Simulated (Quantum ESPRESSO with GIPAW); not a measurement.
# Reading a static ³¹P powder pattern: BP

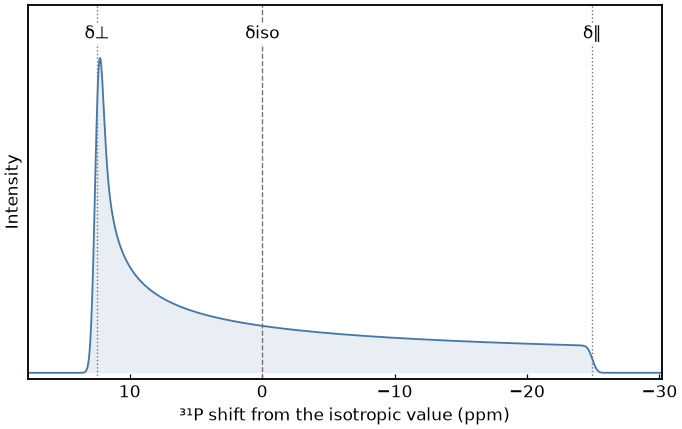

BP (space group P6₃mc, No. 186). GIPAW with PBEsol, as programmed for Quantum ESPRESSO, gave the shielding tensors, after the atoms had been relaxed in the given cell. The plot shows what the P site would give in a powder that doesn't spin, from the shielding tensor alone; couplings to other nuclei are left out, and 0.68 ppm of broadening is added. No reference line is used, so all values count from the isotropic shift.

Each P atom has four B at 1.96 to 1.98 Å. Two of the three principal shifts coincide, so the pattern has one high edge at δ⊥ = 12.5 ppm, where the field lies across the unique axis, and runs out at δ∥ = −24.9 ppm, where it lies along it. Far more crystallites have the axis across the field than along it, which is why the edge at δ⊥ is the high one. The span is 37.4 ppm. Fast spinning at the magic angle would gather all this into one line at zero, the mean of the three. This is not the usual form of BP, which has the space group F4̄3m.

Unless a measurement is named, the values are calculated.

Measured cost of this study's runs, whether or not they are used above (PBEsol, BP, 4 atoms, k-mesh 12×12×7, cutoff 55 Ry), all on 4 MPI ranks of Arm Neoverse V1, shared host:

| program | run | wall time |
| --- | --- | --- |
| Quantum ESPRESSO's pw.x | SCF | 14 s |
| Quantum ESPRESSO's gipaw.x | NMR shieldings | 2.4 min |

Each time is that of one step. Some steps read the files of earlier runs, which need not all be listed here.

[This study's Quantum ESPRESSO runs used a patched development version (8.0dev).]
